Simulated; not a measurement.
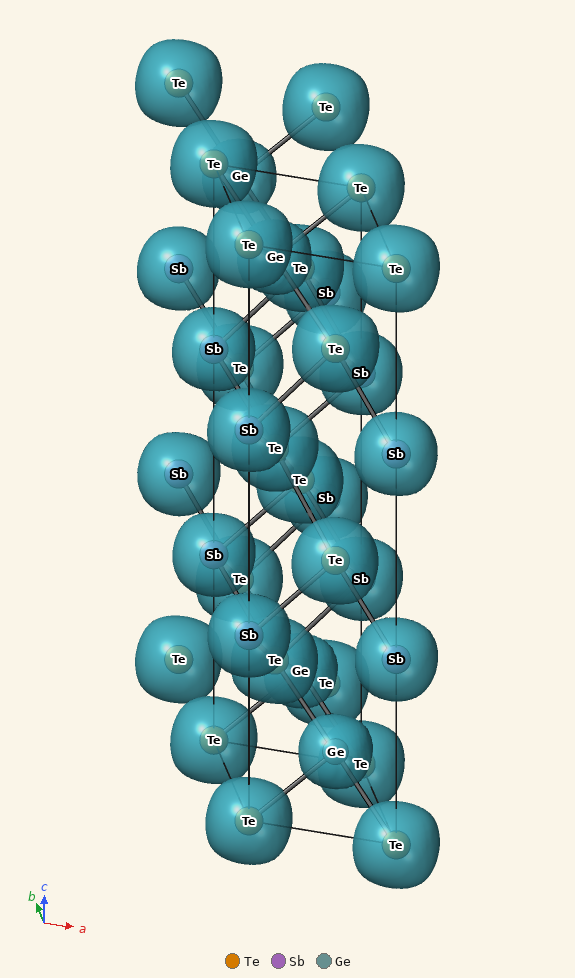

Figure 1: Ge2Sb2Te5. Isosurface of the valence electron density at 0.5 e/Å³ (cyan), seen at an oblique angle. Sticks mark near contacts.

Space group P-3m1; a structure from a database of computed crystals, not necessarily the ambient phase; computed pressure about 20 GPa in this cell.

The calculation used Kohn-Sham DFT of a periodic cell, PBE, built-in PAW.

In a PAW calculation such maps are meaningful between the atoms, not at the nuclei.

### What does this surface tell about the bonding?

At this value the density breaks into separate islands; it holds about 75 % of the electrons treated as valence (semicore included). It bridges none of the near contacts. It is pinched off along the sampled Ge–Te (2.74 Å), Sb–Te (2.87 Å), Te–Te (3.14 Å) and Sb–Te (3.00 Å) contacts. On the grid the lowest density along these lines, outside the cores, is 0.37 e/Å³ (Ge–Te, 2.74 Å), 0.37 e/Å³ (Sb–Te, 2.87 Å), 0.24 e/Å³ (Te–Te, 3.14 Å) and 0.29 e/Å³ (Sb–Te, 3.00 Å).

### Metal or insulator at this level of theory?

It is metallic or semimetallic at this level of theory: no gap opens.

The PBE cell relaxation behind this (9 atoms in its input) took 45 s of wall time on 4 threads of Arm Neoverse V1, with a peak memory of 0.93 GiB. Launch command: `dft run input.yaml --threads 4 --pin off --max-ram 11264MiB --backend cpu --events-out ev --progress --plain --runs-dir out`. The host was shared with other jobs. The program was a development build.
